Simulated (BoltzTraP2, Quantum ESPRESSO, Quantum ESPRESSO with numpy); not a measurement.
# BN: Seebeck coefficient, 300 K against p-type doping, fitted and tested on a withheld row

System: BN, 1 B and 1 N in the cell, space group F-43m. Cell as run: a = 2.564, b = 2.564, c = 2.564 Å, angles 60.0, 60.0, 60.0°, 2 atoms. From the study “BN: band edges, effective masses and transport”.

Method: DFT LDA, scalar-relativistic, plane waves, PseudoDojo norm-conserving pseudopotentials (Quantum ESPRESSO 7.5). Settings shared by all rows: cutoff 84 Ry. Semilocal functionals usually give gaps that are too small, and light masses that are too light along with them. Without spin–orbit coupling the valence top is threefold; the coupling would split off one band and change the heavy-hole masses.

Mean of the diagonal.

The table, with one value held back:

```
p-type doping (cm⁻³)  Seebeck coefficient, 300 K (μV/K)
            1.000e17                                  ?
            1.000e18                              605.0
            3.000e18                              510.6
            1.000e19                              407.9
            3.000e19                              316.0
            1.000e20                              219.4
            3.000e20                              135.9
            1.000e21                               61.5
```

**Question.** Choose a law, fit it, and give the withheld Seebeck coefficient, 300 K (p-type doping = 1.000e17 cm⁻³).

**Law.** For a non-degenerate semiconductor the Seebeck coefficient moves by (k/e) ln 10 = 198 μV/K for each decade of carriers, a straight line in log10 n. Only rows with |S| over 200 μV/K (a picked bound, near the onset of degeneracy) and past any maximum of |S| are used. In symbols, S = c0 + c1 log10 n, with Seebeck coefficient, 300 K in μV/K.

**Fit.** Least squares on 5 rows: the means are 18.9908 for log10 n and 411.78 for the value; the sums about the means are Sxx = 2.50063 and Sxy = -482.97. So c1 = Sxy/Sxx = -193.139 and c0 = 411.78 − c1 × 18.9908 = 4079.64.

```csv
p-type doping (cm⁻³),log10 n,computed,fit,computed − fit
1.000e18,18,605.0,603.14,1.86
3.000e18,18.477,510.6,511.01,-0.41
1.000e19,19,407.9,410.00,-2.10
3.000e19,19.477,316.0,317.87,-1.87
1.000e20,20,219.4,216.86,2.54
```

The slope is -193 μV/K a decade, 97 % of the non-degenerate 198.

**Prediction.** At p-type doping = 1.000e17 cm⁻³, log10 n = 17, so the law predicts 796.28 μV/K. The computed value is 803.3 μV/K, 7.02 above the prediction (0.9 % of it). The row lies beyond the fitted rows, so this is an extrapolation. The miss is 3.7 times the rms residual of the fit, 1.90.

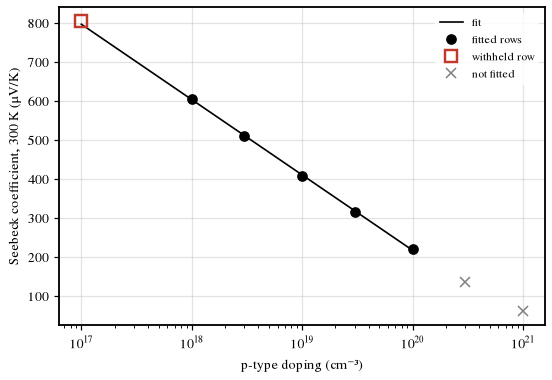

The rows, the fitted law and the withheld row.

Measured cost of this study's runs, whether or not they are used above (Quantum ESPRESSO's pw.x, LDA, BN, 2 atoms, cutoff 84 Ry), all on 8 MPI ranks of Arm Neoverse V2, shared host:

| run | k-mesh | dense mesh | wall time |
| --- | --- | --- | --- |
| SCF | 8×8×8 | – | 1.1 s |
| SCF | 12×12×12 | – | 2.2 s |
| states at fixed density | 24×24×24 | 24×24×24 | 5.2 s |
| bands at fixed density | – | – | 2.2 s |

Each time is that of one step. Some steps read the files of earlier runs, which need not all be listed here.

[Launcher and loader lines and one remark on files are left out of these logs.]

[Logs are printed without paths, hosts, clocks, repeated set-up lines and the standing remarks that a program may print on its own settings, such as how far it seeks lower states.]

[Hosts, paths, dates, database ids (printed as entryN), source tags and the programs' standing remarks are cut or masked in the printed files.]
